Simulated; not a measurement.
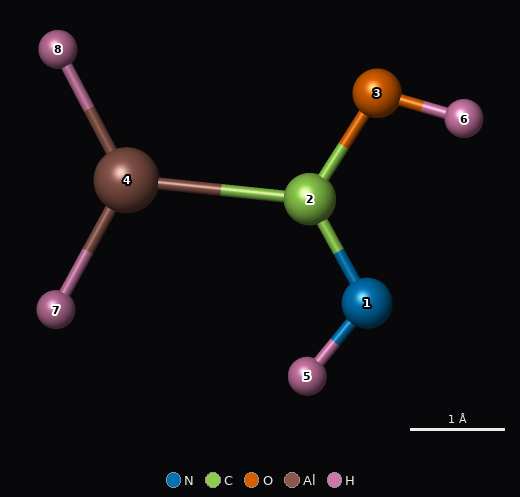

**Figure 1.** The structure as given in the input (ball-and-stick view, seen on its broad side; atoms are numbered from 1 in the order of the input). Sticks mark near contacts. Bond lengths as drawn: Al–C 1.99 Å, Al–H 1.58 Å, C–N 1.27 Å, C–O 1.35 Å, H–N 1.02 Å and H–O 0.97 Å.

## Molecular dynamics of CH₄AlNO (part 1 of 2)

- system: CH₄AlNO, SMILES N=[C](O)[AlH2]
- method: RKS PBE/def2-SVP

The geometry comes from this level: PBE0-D4/def2-TZVP. Figures and captions count atoms from 1; the log counts them from 0 in places.

### The program's output
```
Functional definition: PBE
  name "PBE"
  cite "Perdew, Burke & Ernzerhof, Phys. Rev. Lett. 77, 3865 (1996) doi:10.1103/PhysRevLett.77.3865"
  parent pbe
  parameter kappa = 0.804
  parameter beta = 0.06672455060314922
  exchange = pbe_x(kappa = kappa, mu = beta*pi^2/3)
  correlation = pbe_c(beta = beta)
898 factors; their error is unknown
mean field evaluation 1: about -11212.5795 eV, gradient 6.0e1 eV
mean field evaluation 2: about -11151.9321 eV, gradient 1.3e2 eV
mean field evaluation 4: about -11219.9924 eV, gradient 1.4e1 eV
mean field evaluation 8: about -11220.5619 eV, gradient 1.2e-1 eV
mean field evaluation 16: about -11220.5134 eV, gradient 2.3e-4 eV
mean field -11220.51344024 eV, -412.3462633916 hartree, gradient 1.8e-5 eV, S^2 0.000000; 0 other end points of the search recorded, 0 dependent functions left out
the calculation of the forces begins
reference -11220.51347946 eV, -412.3462648331 hartree; 19, 19 occupied and 61, 61 virtual orbitals, 898 factors
md step     0: t =     0.00 fs  T =   700.0 K  F+E_penalty+E_count = -11220.51344024 eV  E_kin = 0.542892 eV  conserved = -11219.97054824 eV  (28 SCF iters)
these checks for a lower state are left out or cut short: starts, cluster_reference, orbital_swaps, neighbouring_geometries, increment
898 factors; their error is unknown
mean field -11220.49821537 eV, -412.3457038880 hartree, gradient 1.9e-5 eV, S^2 0.000000; 0 other end points of the search recorded, 0 dependent functions left out
the calculation of the forces begins
reference -11220.49825456 eV, -412.3457053283 hartree; 19, 19 occupied and 61, 61 virtual orbitals, 898 factors
md step     1: t =     0.50 fs  T =   680.9 K  F+E_penalty+E_count = -11220.49821537 eV  E_kin = 0.528043 eV  conserved = -11219.97017239 eV  (31 SCF iters)
[... from here on the SCF iterations and repeated set-up lines of each step are left out, up to the last step ...]
md step     2: t =     1.00 fs  T =   649.7 K  F+E_penalty+E_count = -11220.47351008 eV  E_kin = 0.503898 eV  conserved = -11219.96961307 eV  (30 SCF iters)
md step     3: t =     1.50 fs  T =   617.4 K  F+E_penalty+E_count = -11220.44805914 eV  E_kin = 0.478847 eV  conserved = -11219.96921564 eV  (31 SCF iters)
md step     4: t =     2.00 fs  T =   591.5 K  F+E_penalty+E_count = -11220.42802132 eV  E_kin = 0.458780 eV  conserved = -11219.96924998 eV  (32 SCF iters)
md step     5: t =     2.50 fs  T =   571.7 K  F+E_penalty+E_count = -11220.41305651 eV  E_kin = 0.443423 eV  conserved = -11219.96965036 eV  (31 SCF iters)
md step     6: t =     3.00 fs  T =   550.8 K  F+E_penalty+E_count = -11220.39726000 eV  E_kin = 0.427208 eV  conserved = -11219.97008105 eV  (31 SCF iters)
md step     7: t =     3.50 fs  T =   520.7 K  F+E_penalty+E_count = -11220.37403630 eV  E_kin = 0.403834 eV  conserved = -11219.97024735 eV  (32 SCF iters)
md step     8: t =     4.00 fs  T =   477.8 K  F+E_penalty+E_count = -11220.34055363 eV  E_kin = 0.370530 eV  conserved = -11219.97008910 eV  (31 SCF iters)
md step     9: t =     4.50 fs  T =   424.5 K  F+E_penalty+E_count = -11220.29887301 eV  E_kin = 0.329231 eV  conserved = -11219.96973108 eV  (31 SCF iters)
md step    10: t =     5.00 fs  T =   367.5 K  F+E_penalty+E_count = -11220.25424559 eV  E_kin = 0.285018 eV  conserved = -11219.96934285 eV  (31 SCF iters)
md step    11: t =     5.50 fs  T =   314.2 K  F+E_penalty+E_count = -11220.21257200 eV  E_kin = 0.243671 eV  conserved = -11219.96904612 eV  (32 SCF iters)
md step    12: t =     6.00 fs  T =   270.4 K  F+E_penalty+E_count = -11220.17846641 eV  E_kin = 0.209748 eV  conserved = -11219.96889413 eV  (32 SCF iters)
md step    13: t =     6.50 fs  T =   239.4 K  F+E_penalty+E_count = -11220.15433521 eV  E_kin = 0.185655 eV  conserved = -11219.96888924 eV  (31 SCF iters)
md step    14: t =     7.00 fs  T =   221.1 K  F+E_penalty+E_count = -11220.14027304 eV  E_kin = 0.171512 eV  conserved = -11219.96900674 eV  (31 SCF iters)
md step    15: t =     7.50 fs  T =   213.4 K  F+E_penalty+E_count = -11220.13442615 eV  E_kin = 0.165499 eV  conserved = -11219.96921278 eV  (32 SCF iters)
md step    16: t =     8.00 fs  T =   212.0 K  F+E_penalty+E_count = -11220.13354553 eV  E_kin = 0.164405 eV  conserved = -11219.96947066 eV  (32 SCF iters)
md step    17: t =     8.50 fs  T =   211.8 K  F+E_penalty+E_count = -11220.13363099 eV  E_kin = 0.164280 eV  conserved = -11219.96973128 eV  (28 SCF iters)
md step    18: t =     9.00 fs  T =   208.0 K  F+E_penalty+E_count = -11220.13079416 eV  E_kin = 0.161317 eV  conserved = -11219.96991320 eV  (31 SCF iters)
md step    19: t =     9.50 fs  T =   197.5 K  F+E_penalty+E_count = -11220.12257756 eV  E_kin = 0.153168 eV  conserved = -11219.96990431 eV  (31 SCF iters)
md step    20: t =    10.00 fs  T =   181.2 K  F+E_penalty+E_count = -11220.10961009 eV  E_kin = 0.140536 eV  conserved = -11219.96962966 eV  (31 SCF iters)
md step    21: t =    10.50 fs  T =   165.0 K  F+E_penalty+E_count = -11220.09654539 eV  E_kin = 0.127992 eV  conserved = -11219.96916942 eV  (32 SCF iters)
md step    22: t =    11.00 fs  T =   158.0 K  F+E_penalty+E_count = -11220.09062473 eV  E_kin = 0.122504 eV  conserved = -11219.96879732 eV  (33 SCF iters)
md step    23: t =    11.50 fs  T =   166.9 K  F+E_penalty+E_count = -11220.09752843 eV  E_kin = 0.129473 eV  conserved = -11219.96879842 eV  (32 SCF iters)
md step    24: t =    12.00 fs  T =   191.9 K  F+E_penalty+E_count = -11220.11723228 eV  E_kin = 0.148858 eV  conserved = -11219.96919676 eV  (32 SCF iters)
md step    25: t =    12.50 fs  T =   225.5 K  F+E_penalty+E_count = -11220.14367841 eV  E_kin = 0.174880 eV  conserved = -11219.96971794 eV  (32 SCF iters)
md step    26: t =    13.00 fs  T =   257.6 K  F+E_penalty+E_count = -11220.16876446 eV  E_kin = 0.199761 eV  conserved = -11219.97004245 eV  (32 SCF iters)
md step    27: t =    13.50 fs  T =   281.4 K  F+E_penalty+E_count = -11220.18712979 eV  E_kin = 0.218266 eV  conserved = -11219.97004266 eV  (32 SCF iters)
md step    28: t =    14.00 fs  T =   296.3 K  F+E_penalty+E_count = -11220.19826780 eV  E_kin = 0.229805 eV  conserved = -11219.96979769 eV  (32 SCF iters)
md step    29: t =    14.50 fs  T =   306.3 K  F+E_penalty+E_count = -11220.20553604 eV  E_kin = 0.237570 eV  conserved = -11219.96947177 eV  (31 SCF iters)
these checks for a lower state are left out or cut short: starts, cluster_reference, orbital_swaps, neighbouring_geometries, increment
898 factors; their error is unknown
mean field -11220.21374056 eV, -412.3352496315 hartree, gradient 1.9e-5 eV, S^2 0.000000; 0 other end points of the search recorded, 0 dependent functions left out
the calculation of the forces begins
reference -11220.21377935 eV, -412.3352510571 hartree; 19, 19 occupied and 61, 61 virtual orbitals, 898 factors
898 factors; their error is unknown
mean field evaluation 256: about -11220.0765 eV, gradient 9.2e0 eV
mean field -11220.21374056 eV, -412.3352496315 hartree, gradient 2.1e-5 eV, S^2 0.000000; 1 other end points of the search recorded, 0 dependent functions left out
the calculation of the forces begins
reference -11220.21377935 eV, -412.3352510571 hartree; 19, 19 occupied and 61, 61 virtual orbitals, 898 factors
md step    30: t =    15.00 fs  T =   317.5 K  F+E_penalty+E_count = -11220.21374056 eV  E_kin = 0.246224 eV  conserved = -11219.96920441 eV  (28 SCF iters)
```

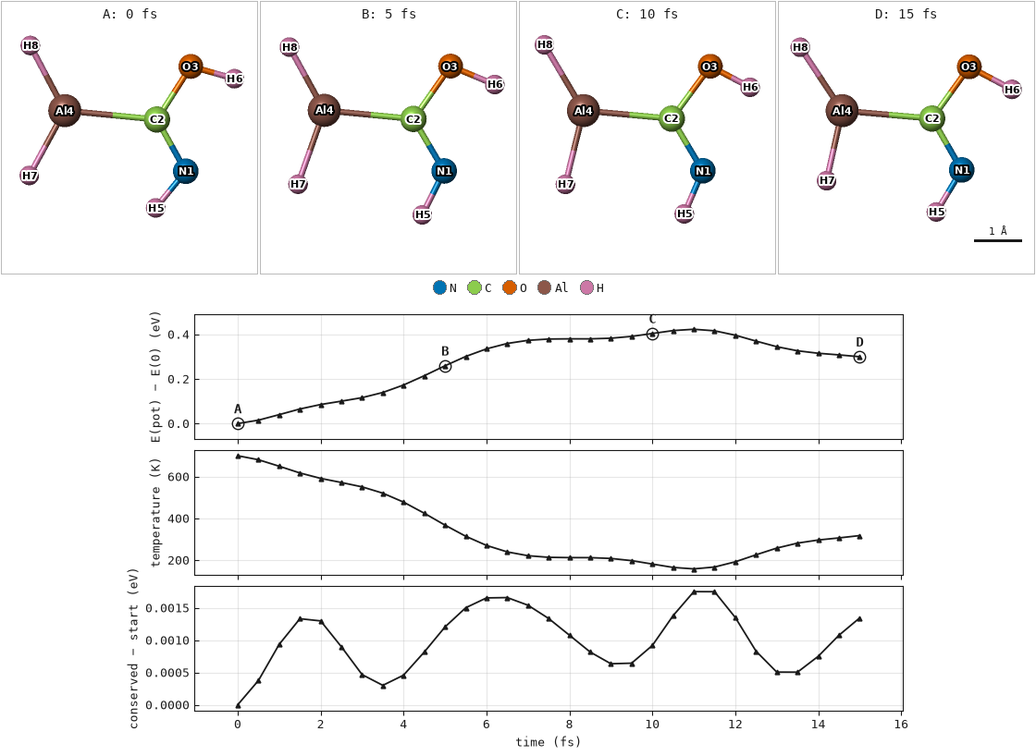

**Figure 2.** Frames of the molecular dynamics (ball-and-stick, seen on its broad side) above the curves, on which the letters mark them. The trajectory kept here has 31 frames over 15 fs. The temperature starts at 700 K, ranges from 158 to 700 K and averages 224 K over the second half. The potential energy ends 0.300 eV above its first value. The conserved quantity stays within 0.0018 eV. After an unweighted best fit of the last frame on the first, the root-mean-square displacement is 0.18 Å, and H7 has moved furthest (0.37 Å).

```
Total energy: -11220.21377935 eV, -412.3352510571 hartree
Atom 0 at     0.319804     1.267260    -0.819985 Å, force    -0.479178     0.976706    -1.675583 eV/Å
Atom 1 at     0.340438     0.382124     0.093356 Å, force     0.733496     0.057189     1.032202 eV/Å
Atom 2 at     1.269406     0.600458     1.070972 Å, force     0.572101     1.143756    -0.743962 eV/Å
Atom 3 at    -0.763631    -1.211653     0.119051 Å, force     0.056640    -0.583887     0.669261 eV/Å
Atom 4 at    -0.358429     1.161503    -1.616726 Å, force     0.410722    -0.292757     0.846346 eV/Å
Atom 5 at     1.700296     1.450351     0.667273 Å, force    -0.410271    -1.141106     0.949444 eV/Å
Atom 6 at    -1.480857    -0.985889    -1.224733 Å, force    -0.807791    -0.422691    -0.737897 eV/Å
Atom 7 at    -0.808746    -2.395263     1.238436 Å, force    -0.075720     0.262790    -0.339811 eV/Å
Dipole moment:    -0.181578    -0.153777    -0.100223 e Å
```

### Trajectory as extended XYZ (Å, eV, eV/Å), 31 frames, from step=0 to step=30
```
8
Properties=species:S:1:pos:R:3:forces:R:3 step=0 time_fs=0.0 energy=-11220.51344 temperature=700.0
N     0.3276    1.2987   -0.8405    0.3304   1.0031  -0.5262
C     0.3731    0.4126    0.0696   -0.0585  -0.5981   0.4978
O     1.2525    0.5762    1.0804   -0.0481  -0.7184   0.6244
Al   -0.7667   -1.2137    0.1178    0.0532  -0.0067   0.0779
H    -0.3673    1.0732   -1.5472   -0.4241  -0.0976  -0.4679
H     1.7249    1.4080    0.9092    0.3064   0.6300  -0.1972
H    -1.7654   -1.3125   -1.1085   -0.1439  -0.0316  -0.1610
H    -0.6866   -2.2997    1.2633   -0.0154  -0.1806   0.1521
8
Properties=species:S:1:pos:R:3:forces:R:3 step=1 time_fs=0.5 energy=-11220.49821 temperature=680.9
N     0.3266    1.2968   -0.8397    0.3399   0.9536  -0.4737
C     0.3695    0.4081    0.0704    0.0104  -0.4179   0.4237
O     1.2542    0.5783    1.0806   -0.4643  -1.3289   0.6591
Al   -0.7657   -1.2133    0.1188   -0.0717   0.0556  -0.1512
H    -0.3626    1.0941   -1.5612   -0.3788  -0.1606  -0.3463
H     1.7169    1.3973    0.8996    0.6606   1.2352  -0.3103
H    -1.7583   -1.2902   -1.1276   -0.0731  -0.0568  -0.0409
H    -0.6875   -2.2930    1.2569   -0.0231  -0.2803   0.2396
8
Properties=species:S:1:pos:R:3:forces:R:3 step=2 time_fs=1.0 energy=-11220.47351 temperature=649.7
N     0.3257    1.2950   -0.8390    0.2932   0.8801  -0.4726
C     0.3660    0.4034    0.0712    0.0872  -0.2197   0.3433
O     1.2558    0.5802    1.0808   -0.8076  -1.8167   0.6831
Al   -0.7648   -1.2130    0.1198   -0.1971   0.1122  -0.3769
H    -0.3588    1.1146   -1.5761   -0.2800  -0.2103  -0.1664
H     1.7105    1.3895    0.8892    0.9385   1.7138  -0.4140
H    -1.7513   -1.2679   -1.1469   -0.0033  -0.0848   0.0818
H    -0.6884   -2.2870    1.2511   -0.0309  -0.3745   0.3216
8
Properties=species:S:1:pos:R:3:forces:R:3 step=3 time_fs=1.5 energy=-11220.44806 temperature=617.4
N     0.3249    1.2933   -0.8384    0.2076   0.7930  -0.5099
C     0.3625    0.3987    0.0721    0.1746  -0.0047   0.2610
O     1.2573    0.5819    1.0812   -1.0171  -2.0745   0.6665
Al   -0.7638   -1.2127    0.1207   -0.3195   0.1592  -0.5905
H    -0.3557    1.1346   -1.5913   -0.1469  -0.2543   0.0536
H     1.7063    1.3858    0.8778    1.0781   1.9562  -0.4775
H    -1.7444   -1.2459   -1.1660    0.0624  -0.1157   0.2028
H    -0.6894   -2.2820    1.2460   -0.0392  -0.4592   0.3940
8
Properties=species:S:1:pos:R:3:forces:R:3 step=4 time_fs=2.0 energy=-11220.42802 temperature=591.5
N     0.3241    1.2918   -0.8379    0.1036   0.7008  -0.5666
C     0.3590    0.3940    0.0731    0.2743   0.2255   0.1804
O     1.2586    0.5832    1.0817   -1.0601  -2.0413   0.5835
Al   -0.7629   -1.2123    0.1216   -0.4359   0.1927  -0.7842
H    -0.3530    1.1540   -1.6064   -0.0012  -0.2985   0.2905
H     1.7046    1.3869    0.8653    1.0456   1.9000  -0.4746
H    -1.7373   -1.2242   -1.1845    0.1216  -0.1491   0.3184
H    -0.6905   -2.2780    1.2419   -0.0479  -0.5300   0.4526
8
Properties=species:S:1:pos:R:3:forces:R:3 step=5 time_fs=2.5 energy=-11220.41306 temperature=571.7
N     0.3233    1.2905   -0.8375    0.0012   0.6093  -0.6217
C     0.3556    0.3894    0.0741    0.3867   0.4684   0.1044
O     1.2598    0.5842    1.0822   -0.9481  -1.7336   0.4250
Al   -0.7621   -1.2119    0.1224   -0.5442   0.2089  -0.9515
H    -0.3502    1.1726   -1.6208    0.1366  -0.3463   0.5205
H     1.7055    1.3924    0.8516    0.8525   1.5614  -0.3958
H    -1.7299   -1.2028   -1.2024    0.1724  -0.1847   0.4256
H    -0.6917   -2.2753    1.2389   -0.0571  -0.5834   0.4936
8
Properties=species:S:1:pos:R:3:forces:R:3 step=6 time_fs=3.0 energy=-11220.39726 temperature=550.8
N     0.3225    1.2892   -0.8372   -0.0835   0.5213  -0.6567
C     0.3522    0.3848    0.0751    0.5109   0.7202   0.0348
O     1.2609    0.5850    1.0829   -0.7309  -1.2365   0.2034
Al   -0.7612   -1.2115    0.1232   -0.6429   0.2051  -1.0873
H    -0.3471    1.1905   -1.6340    0.2503  -0.3986   0.7230
H     1.7084    1.4017    0.8370    0.5492   1.0264  -0.2534
H    -1.7221   -1.1819   -1.2192    0.2137  -0.2216   0.5222
H    -0.6930   -2.2739    1.2370   -0.0667  -0.6163   0.5142
8
Properties=species:S:1:pos:R:3:forces:R:3 step=7 time_fs=3.5 energy=-11220.37404 temperature=520.7
N     0.3217    1.2880   -0.8370   -0.1391   0.4378  -0.6569
C     0.3490    0.3804    0.0762    0.6441   0.9764  -0.0274
O     1.2618    0.5856    1.0835   -0.4727  -0.6631  -0.0546
Al   -0.7605   -1.2111    0.1238   -0.7309   0.1795  -1.1884
H    -0.3435    1.2074   -1.6454    0.3290  -0.4544   0.8820
H     1.7127    1.4134    0.8218    0.2016   0.4101  -0.0736
H    -1.7138   -1.1614   -1.2347    0.2450  -0.2594   0.6064
H    -0.6945   -2.2741    1.2364   -0.0768  -0.6268   0.5126
8
Properties=species:S:1:pos:R:3:forces:R:3 step=8 time_fs=4.0 energy=-11220.34055 temperature=477.8
N     0.3208    1.2869   -0.8369   -0.1585   0.3581  -0.6123
C     0.3459    0.3762    0.0772    0.7827   1.2314  -0.0822
O     1.2626    0.5861    1.0842   -0.2277  -0.1112  -0.3196
Al   -0.7598   -1.2107    0.1244   -0.8077   0.1321  -1.2534
H    -0.3390    1.2232   -1.6548    0.3658  -0.5114   0.9866
H     1.7174    1.4262    0.8064   -0.1335  -0.1871   0.1152
H    -1.7049   -1.1416   -1.2488    0.2660  -0.2972   0.6770
H    -0.6962   -2.2757    1.2370   -0.0872  -0.6147   0.4887
8
Properties=species:S:1:pos:R:3:forces:R:3 step=9 time_fs=4.5 energy=-11220.29887 temperature=424.5
N     0.3200    1.2858   -0.8369   -0.1378   0.2815  -0.5170
C     0.3429    0.3722    0.0782    0.9218   1.4791  -0.1300
O     1.2635    0.5865    1.0848   -0.0290   0.3571  -0.5679
Al   -0.7592   -1.2103    0.1248   -0.8728   0.0641  -1.2831
H    -0.3337    1.2378   -1.6618    0.3578  -0.5668   1.0301
H     1.7218    1.4385    0.7913   -0.4193  -0.6998   0.2910
H    -1.6953   -1.1226   -1.2613    0.2767  -0.3345   0.7333
H    -0.6981   -2.2788    1.2388   -0.0975  -0.5807   0.4436
8
Properties=species:S:1:pos:R:3:forces:R:3 step=10 time_fs=5.0 energy=-11220.25425 temperature=367.5
N     0.3191    1.2848   -0.8370   -0.0760   0.2072  -0.3685
C     0.3402    0.3685    0.0792    1.0564   1.7135  -0.1717
O     1.2643    0.5871    1.0853    0.1098   0.7141  -0.7848
Al   -0.7586   -1.2098    0.1251   -0.9261  -0.0217  -1.2794
H    -0.3275    1.2510   -1.6663    0.3044  -0.6182   1.0090
H     1.7252    1.4491    0.7769   -0.6385  -1.0973   0.4408
H    -1.6851   -1.1043   -1.2720    0.2774  -0.3705   0.7747
H    -0.7002   -2.2834    1.2417   -0.1075  -0.5272   0.3797
```

Timing: the run behind this (8 atoms in its input) took 36 s of wall time on 2 threads of Arm Neoverse V1. Command: `dft run in.yaml --threads 2 --pin off --events-out ev --progress --plain --max-ram 4352MiB`. The host was shared, and the program was a development build.
